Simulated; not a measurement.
**Run report: Li2CO3, field-gradient calculation**

Li2CO3 (C2/c, 12 atoms in the cell), computed with DFT, PBE, plane waves, PAW, no spin polarisation.

The structure derives from an entry of the Crystallography Open Database. Figures and captions count atoms from 1; the log counts them from 0 in places.

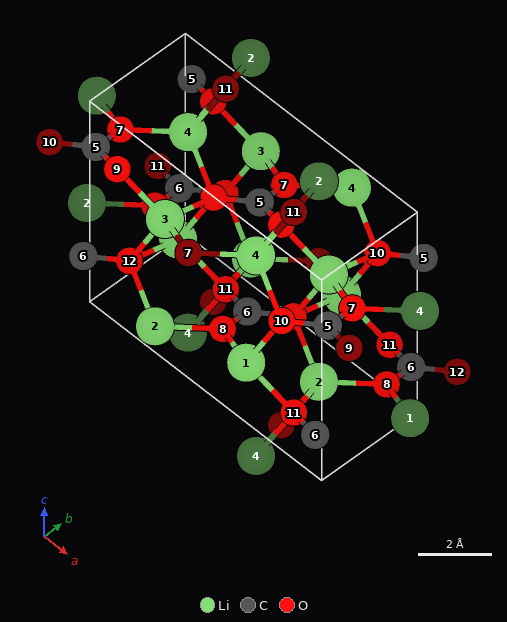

Fig. 1: The input geometry (ball-and-stick view of the cell 2 times as large as that of the calculation, set on its symmetry axes, seen at an oblique angle; neighbours outside the cell are drawn fainter; atoms are numbered from 1 in the order of the input).

The input:
```yaml
crystal:
  lattice:
    - [4.17965, -2.48625, 0.0]
    - [4.17965, 2.48625, 0.0]
    - [-2.6025, 0.0, 5.62459]
  atoms:
    - { symbol: Li, position: [0.7481, 0.6449, 0.3344] }
    - { symbol: Li, position: [0.3551, 0.2519, 0.1656] }
    - { symbol: Li, position: [0.2519, 0.3551, 0.6656] }
    - { symbol: Li, position: [0.6449, 0.7481, 0.8344] }
    - { symbol: C, position: [0.9343, 0.0657, 0.75] }
    - { symbol: C, position: [0.0657, 0.9343, 0.25] }
    - { symbol: O, position: [0.6787, 0.3213, 0.75] }
    - { symbol: O, position: [0.3213, 0.6787, 0.25] }
    - { symbol: O, position: [0.2094, 0.0824, 0.8127] }
    - { symbol: O, position: [0.9176, 0.7906, 0.6873] }
    - { symbol: O, position: [0.7906, 0.9176, 0.1873] }
    - { symbol: O, position: [0.0824, 0.2094, 0.3127] }
kpoints:
  mp_grid: { grid: [5, 5, 4] }
scf:
  occupations: { method: fermi_dirac, width: 0.02 }
  mixing: { algorithm: anderson, beta: 0.3 }
hamiltonian:
  xc: pbe
  pseudopotentials: { kind: paw }
output:
  forces: true
  stress: true
  populations: true
  efg:
    quadrupole_moments_barn: { Li: -0.0401, O: -0.02558 }
    contact_densities: true
```

Hardware: 1 thread of Intel Xeon (Granite Rapids), 64 GiB of memory available, shared host.

Command:
```bash
dft run input.yaml --threads 1 --pin off --max-ram 2560MiB --backend cpu --events-out ev --progress --plain --runs-dir out
```

Output:
```
Engine: dft, x86_64-unknown-linux-gnu
Pseudopotentials: kind: paw
Pseudopotential: Li, paw, valence charge 3, recommended cutoff 420 eV (normal), Li.paw
Pseudopotential: C, paw, valence charge 4, recommended cutoff 420 eV (normal), C.paw
Pseudopotential: O, paw, valence charge 6, recommended cutoff 420 eV (normal), O.paw
Functional definition: PBE
  parameter kappa = 0.804
  parameter beta = 0.06672455060314922
  exchange = pbe_x(kappa = kappa, mu = beta*pi^2/3)
  correlation = pbe_c(beta = beta)
Crystal: 12 atoms, lattice volume = 116.898 Å³
Basis set: ecut = 420 eV, 2295 PW (Γ), exchange–correlation on 72×72×90 points (8 copies of the dense FFT grid, shifted against one another)
Bands: 40, of which v1, the nominal top of the filled ones, is band 28 counted from 1 (27 counted from 0)
Symmetry: 4 space group operations
Space group: C2/c (ITA 15), of the structure as read, at distance tolerance 4.9e-5 Å
k-points: 33 of 100
Non-local potential: Li, projectors of the file, l = 0: 3, l = 1: 2, l = 2: 1
Non-local potential: C, projectors of the file, l = 0: 2, l = 1: 2, l = 2: 1
Non-local potential: O, projectors of the file, l = 0: 2, l = 1: 2, l = 2: 1
PAW form: soft (Blöchl's): semilocal exchange-correlation on the pseudo side does not see the compensation charge
PAW one-centre angular grid: Li, 110 points (default); XC on 64 Gauss nodes
PAW one-centre angular grid: C, 110 points (default); XC on 64 Gauss nodes
PAW one-centre angular grid: O, 110 points (default); XC on 64 Gauss nodes
Initial density: superposition of atomic densities (neutral atoms: chi_scale 0, normalization atom), corrected by the library's trained network
Initial wavefunctions: pseudopotential atomic-orbital guess
Functional: x = pbe(κ = 0.804, μ = 0.2195149727645171), c = pbe(β = 0.06672455060314922)
SCF iter   1: F=—  HF=-4733.345026 eV  |F-HF|=—  |Δ(HF+E_count)|=         —  Δρ=1.30e-3  dr2=6.46e-4  ethr=1.77e-3  ⟨swp⟩=6.4  Hψ=5996  notcnv=0  defer=16
preconditioner: auto → Resta (q_TF=auto, 2.413 Å⁻¹)  ε∞=2.9  [insulator: Δε(μ)=5.235 eV  Ē_g=17.338 eV  σ=0.020 eV  W_gap=1.00  n_scr=28 (ndim 8)  ℏωp=23.8 eV  f_vac=0.074  D(μ)=0.00/eV (n_scr^D=0)  ε∞_Penn≈2.9]
SCF iter   2: F=—  HF=-4733.345616 eV  |F-HF|=—  |Δ(HF+E_count)|=   5.91e-4  Δρ=9.25e-4  dr2=2.55e-4  ethr=1.15e-6  ⟨swp⟩=2.5  Hψ=2515  notcnv=0  defer=142  κ⁻¹=1.0e0(r=1)
SCF iter   3: F=—  HF=-4733.346892 eV  |F-HF|=—  |Δ(HF+E_count)|=   1.28e-3  Δρ=4.62e-4  dr2=6.88e-5  ethr=4.56e-7  ⟨swp⟩=2.6  Hψ=2044  notcnv=0  defer=142  κ⁻¹=2.1e-2(r=2)
SCF iter   4: F=—  HF=-4733.347288 eV  |F-HF|=—  |Δ(HF+E_count)|=   3.97e-4  Δρ=9.33e-5  dr2=6.96e-6  ethr=1.23e-7  ⟨swp⟩=2.0  Hψ=1923  notcnv=0  defer=142  κ⁻¹=2.0e-3(r=3)
SCF iter   5: F=—  HF=-4733.347295 eV  |F-HF|=—  |Δ(HF+E_count)|=   6.60e-6  Δρ=5.77e-5  dr2=1.93e-6  ethr=1.24e-8  ⟨swp⟩=2.0  Hψ=1715  notcnv=0  defer=142  κ⁻¹=1.2e-4(r=4)
SCF iter   6: F=—  HF=-4733.347301 eV  |F-HF|=—  |Δ(HF+E_count)|=   6.33e-6  Δρ=1.33e-5  dr2=1.43e-7  ethr=3.45e-9  ⟨swp⟩=2.1  Hψ=1797  notcnv=0  defer=142  κ⁻¹=1.7e-6(r=5)
SCF iter   7: F=-4733.347302 eV  HF=-4733.347302 eV  |F-HF|=5.39e-8  |Δ(HF+E_count)|=   1.27e-7  Δρ=6.08e-6  dr2=2.25e-8  ethr=1.79e-10  ⟨swp⟩=11.0  Hψ=5648  notcnv=0
SCF 1 converged in 7 iterations: F = -4733.347302 eV  dr2 = 2.25e-8
  greatest PAW one-centre occupation: 1.000 electrons in one spin orbital (limit 2), on the Li atom at site 3 (counted from 0), in its partial waves of l = 0
SCF converged after 7 iterations
Stability not checked: this state was not tested for a lower state beside it, because the mixer in use, unlike msr1, does not test its closes by its own steps (another_mixer; see scf.mixing.algorithm and scf.lower_state_search)
Free energy (F): -4733.347302 eV
Harris-Foulkes:  -4733.347302 eV  (|F-HF|=5.39e-8)
Internal energy: -4733.347302 eV  (E = F + TS)
E sigma→0 (E₀):  -4733.347302 eV
Fermi energy:    5.052359 eV
--- Per-component energies (eV) ---
  E_band       = -568.269298
  E_kinetic    = 1333.361097
  E_local      = -3488.621519  (includes V_loc(G=0)·N_el)
  E_nonlocal   = 212.004513
  E_hartree    = 1199.309072
  E_xc         = -582.898611
  E_vxc        = -740.519813  (∫ρ·V_xc dr)
  E_paw        = -1235.079054  (= ΣΔE_a)
  E_vpaw       = -283.127485  (= ΣTr[D̂ρ^β])
  E_aug_tail   = 0.015067  (compensation charges beyond the density's cutoff)
  E_ewald      = -2171.437866
  E_smearing   = -0.000000  (= −TS)
  E_closure    = 0.000000  (closes the sum)
  Σ components = -4733.347302   (vs F -4733.347302, Δ=0.00e0)
--- Forces (eV/Å), atoms counted from 1 ---
  atom   1  Li     0.02397934    -0.02277944     0.01817676
  atom   2  Li    -0.02397934    -0.02277944    -0.01817676
  atom   3  Li    -0.02397934     0.02277944    -0.01817676
  atom   4  Li     0.02397934     0.02277944     0.01817676
  atom   5  C      0.00000000     0.18335547     0.00000000
  atom   6  C      0.00000000    -0.18335547    -0.00000000
  atom   7  O      0.00000000     0.81588017    -0.00000000
  atom   8  O      0.00000000    -0.81588017     0.00000000
  atom   9  O      0.80822025    -0.51511705     0.26697926
  atom  10  O     -0.80822025    -0.51511705    -0.26697926
  atom  11  O     -0.80822025     0.51511705    -0.26697926
  atom  12  O      0.80822025     0.51511705     0.26697926
  max |Σ_I F_I| component: 2.22e-16 eV/Å
--- Stress (GPa, compression-positive) ---
        5.901302      -0.000000       1.602516
       -0.000000       6.108238      -0.000000
        1.602508      -0.000000       1.958070
  P = ⅓ Tr σ = 4.6559 GPa (46.559 kbar)
--- PAW observables at the nuclei: V_zz in 10²¹ V/m², potentials from the cell's mean, atoms counted from 1 ---
  atom   1  Li V_zz =    +0.088508   η = 0.8998   by run symmetry: allowed   C_q = -0.0858 MHz
            electrostatic potential = -166.702840 V   contact ρ = 94.588243 e/Å³
  atom   2  Li V_zz =    +0.088508   η = 0.8998   by run symmetry: allowed   C_q = -0.0858 MHz
            electrostatic potential = -166.702840 V   contact ρ = 94.588243 e/Å³
  atom   3  Li V_zz =    +0.088508   η = 0.8998   by run symmetry: allowed   C_q = -0.0858 MHz
            electrostatic potential = -166.702840 V   contact ρ = 94.588243 e/Å³
  atom   4  Li V_zz =    +0.088508   η = 0.8998   by run symmetry: allowed   C_q = -0.0858 MHz
            electrostatic potential = -166.702840 V   contact ρ = 94.588243 e/Å³
  atom   5  C  V_zz =    +2.690741   η = 0.1151   by run symmetry: allowed
            electrostatic potential = -406.639168 V   contact ρ = 867.234186 e/Å³
  atom   6  C  V_zz =    +2.690741   η = 0.1151   by run symmetry: allowed
            electrostatic potential = -406.639168 V   contact ρ = 867.234186 e/Å³
  atom   7  O  V_zz =   -11.792754   η = 0.9585   by run symmetry: allowed   C_q = +7.2941 MHz
            electrostatic potential = -617.969672 V   contact ρ = 2155.554879 e/Å³
  atom   8  O  V_zz =   -11.792754   η = 0.9585   by run symmetry: allowed   C_q = +7.2941 MHz
            electrostatic potential = -617.969672 V   contact ρ = 2155.554879 e/Å³
  atom   9  O  V_zz =   +12.084782   η = 0.9257   by run symmetry: allowed   C_q = -7.4747 MHz
            electrostatic potential = -617.815821 V   contact ρ = 2155.299870 e/Å³
  atom  10  O  V_zz =   +12.084782   η = 0.9257   by run symmetry: allowed   C_q = -7.4747 MHz
            electrostatic potential = -617.815821 V   contact ρ = 2155.299870 e/Å³
  atom  11  O  V_zz =   +12.084782   η = 0.9257   by run symmetry: allowed   C_q = -7.4747 MHz
            electrostatic potential = -617.815821 V   contact ρ = 2155.299870 e/Å³
  atom  12  O  V_zz =   +12.084782   η = 0.9257   by run symmetry: allowed   C_q = -7.4747 MHz
            electrostatic potential = -617.815821 V   contact ρ = 2155.299870 e/Å³
--- Band table (eV; the first three rows and the last of 33) ---
  k-point 0: bands = ["-40.2765", "-40.2551", "-40.2530", "-40.2447", "-19.3204", "-19.1000", "-16.0307", "-15.9996", "-15.9528", "-15.9513", "-5.4889", "-5.0209", "-4.1969", "-3.8478", "-3.5782", "-3.5263", "-3.4793", "-2.2076", "0.3502", "0.4829", "0.5972", "0.9959", "1.0259", "1.0930", "1.1340", "1.1432", "1.9702", "2.2950", "7.6486", "8.2366", "9.0120", "12.3356", "12.4664", "12.9789", "13.0861", "13.1213", "13.3813", "13.4983", "14.7779", "15.4521"]
  k-point 1: bands = ["-40.2744", "-40.2611", "-40.2489", "-40.2449", "-19.2892", "-19.1334", "-16.0274", "-16.0060", "-15.9507", "-15.9502", "-5.4337", "-5.1145", "-4.0201", "-3.7038", "-3.5651", "-3.5529", "-3.5296", "-2.4973", "0.4127", "0.5668", "0.6178", "0.9286", "0.9774", "1.0678", "1.1052", "1.1385", "1.9944", "2.2251", "7.8251", "8.4866", "9.0424", "11.3309", "12.6855", "12.9170", "13.1019", "13.6595", "13.6865", "13.8144", "14.4825", "15.5853"]
  k-point 2: bands = ["-40.2686", "-40.2686", "-40.2461", "-40.2461", "-19.2125", "-19.2125", "-16.0182", "-16.0182", "-15.9491", "-15.9491", "-5.2892", "-5.2892", "-3.7617", "-3.7617", "-3.5579", "-3.5579", "-3.1358", "-3.1358", "0.5748", "0.5748", "0.7284", "0.7284", "0.9769", "0.9769", "1.1232", "1.1232", "2.0865", "2.0865", "8.2374", "8.2374", "9.9998", "9.9998", "12.7597", "12.7597", "13.5056", "13.5056", "14.2640", "14.2640", "14.8428", "14.8428"]
  k-point 32: bands = ["-40.2646", "-40.2646", "-40.2499", "-40.2499", "-19.1862", "-19.1862", "-16.0647", "-16.0647", "-15.9851", "-15.9851", "-5.1071", "-5.1071", "-3.5736", "-3.5736", "-3.4101", "-3.4101", "-3.1159", "-3.1159", "0.0117", "0.0117", "0.4441", "0.4441", "0.8484", "0.8484", "1.2642", "1.2642", "2.2966", "2.2966", "8.2282", "8.2282", "10.6629", "10.6629", "11.9624", "11.9624", "12.7079", "12.7079", "14.1967", "14.1967", "15.5475", "15.5475"]
--- Löwdin populations: 12 sites ---
  site symbol       q [e]
     0     Li      2.2346
     1     Li      2.2346
     2     Li      2.2346
     3     Li      2.2346
     4      C      3.3081
     5      C      3.3081
     6      O      6.6249
     7      O      6.6249
     8      O      6.6656
     9      O      6.6656
    10      O      6.6656
    11      O      6.6656
  spilling = 0.009516 (of n_electrons = 56.000000)
```

File populations.tsv:
```
# site	symbol	l	j	q
# orbitals = lowdin
# n_electrons = 56.000000
# spilling = 0.009516
0	Li	0_1S	-	1.960389
0	Li	0_2S	-	0.274258
1	Li	0_1S	-	1.960389
1	Li	0_2S	-	0.274258
2	Li	0_1S	-	1.960389
2	Li	0_2S	-	0.274258
3	Li	0_1S	-	1.960389
3	Li	0_2S	-	0.274258
4	C	0_2S	-	0.798027
4	C	1_2P	-	2.510113
5	C	0_2S	-	0.798027
5	C	1_2P	-	2.510113
6	O	0_2S	-	1.643738
6	O	1_2P	-	4.981155
7	O	0_2S	-	1.643738
7	O	1_2P	-	4.981155
8	O	0_2S	-	1.646358
8	O	1_2P	-	5.019255
9	O	0_2S	-	1.646358
9	O	1_2P	-	5.019255
10	O	0_2S	-	1.646358
10	O	1_2P	-	5.019255
11	O	0_2S	-	1.646358
11	O	1_2P	-	5.019255
```

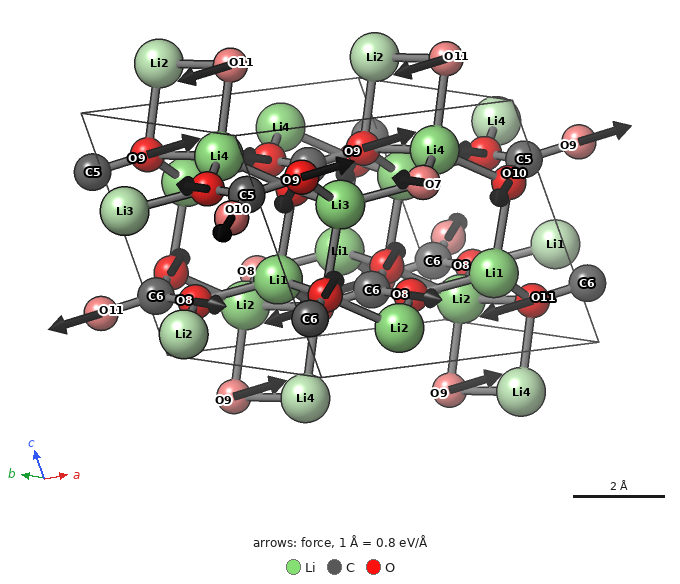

Fig. 2: Forces on the atoms as black arrows (ball-and-stick view of the cell 2 times as large as that of the calculation, set on its symmetry axes, seen at an oblique angle; neighbours outside the cell are drawn fainter; atoms are numbered from 1 in the order of the input); the smallest are left out. The largest act on O9, O10, O11, O12 (0.99 eV/Å); O7, O8 (0.82 eV/Å). The geometry is not a stationary point of this energy.

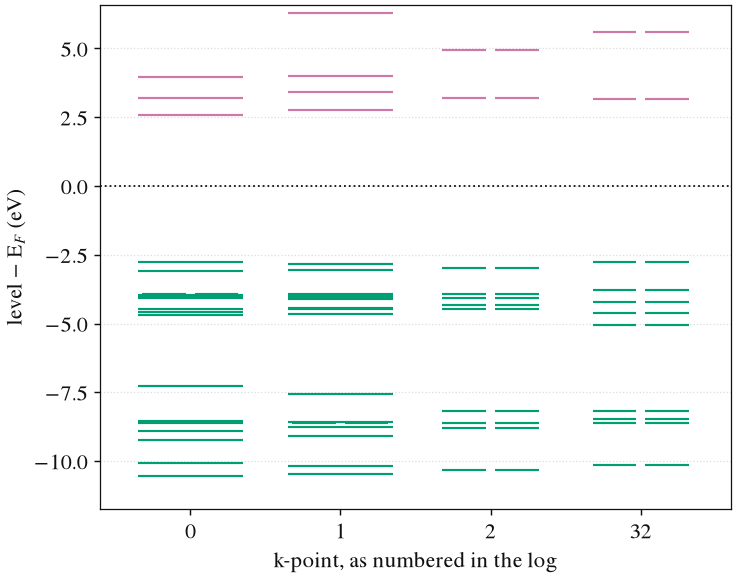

Fig. 3: Kohn–Sham levels near the Fermi level (dotted) at the few k-points that the log prints; levels within 0.02 eV of each other stand side by side. Among these points the highest filled and lowest empty levels are 5.35 eV apart; the gap on the full mesh, 5.23 eV, has an edge at a point that isn't printed.

Results in brief:

```tsv
quantity	value
outcome	converged
space group (tolerance 0.01 Å)	C2/c (15)
electrons treated	56
free energy	−4733.3473 eV
Fermi energy	5.052 eV
gap on the k-point mesh	5.23 eV
pressure	4.66 GPa
field gradient V_zz (10²¹ V/m²)	Li 0.0885, Li 0.0885, Li 0.0885, Li 0.0885, C 2.69, C 2.69, O −11.79, O −11.79 (the first 8 of 12 sites)
largest force (length of the vector)	0.995 eV/Å
wall time	6.3 s
peak memory	0.48 GiB
```

Notes:

Settings chosen away from the usual ones: scf.mixing.algorithm = "anderson", scf.mixing.beta = 0.3.
